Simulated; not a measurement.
# NaH: from ε₂ to the dielectric constant ε∞

NaH, cubic, space group Fm3̄m (No. 225), with a = 4.880 Å. The response was computed with PBE and spin–orbit coupling, for independent particles, on a mesh of 11 × 11 × 11 k-points, with Gaussian lines of 0.17 eV full width.

All transitions between bands add to the electrons' share of the dielectric constant, ε∞, each weighted by the inverse of its energy.

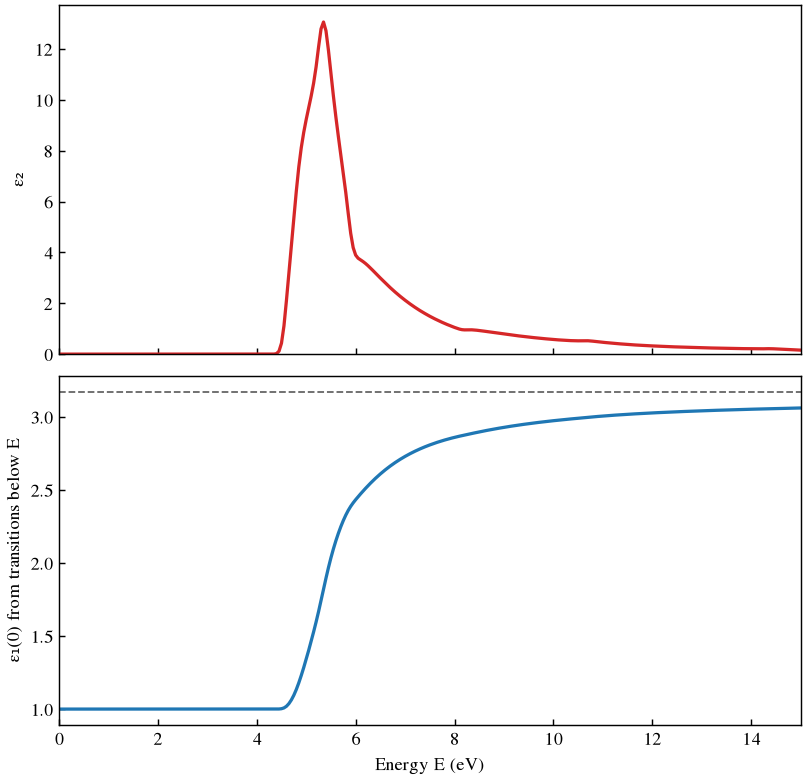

The lower curve adds up the transitions by ε₁(0) = 1 + (2/π) ∫ ε₂(E)/E dE, from zero to the energy on the axis. The dashed line marks where the run's own curve of ε₁ starts, 3.17. Half of what exceeds 1 is reached at 5.5 eV; transitions above 8 eV add 0.31. The integral ends at 3.06, so a small part comes from transitions beyond the plot. Weighted with E instead of 1/E, the same integral counts electrons: up to 15 eV it comes to 1.7 electrons for each NaH.

Without local fields ε∞ as a rule comes out larger than with them. The attraction between electron and hole is left out; with a gap this wide it binds excitons that shape the first part of a measured spectrum. Since PBE tends to underestimate gaps, a measured ε∞ is probably lower.

Measured cost: 30 s on 2 threads of Arm Neoverse V1, shared host (SCF and optical response, PBE, spin-orbit, NaH, 2 atoms, k-mesh 8×8×8, cutoff 420 eV, dense mesh 11×11×11).
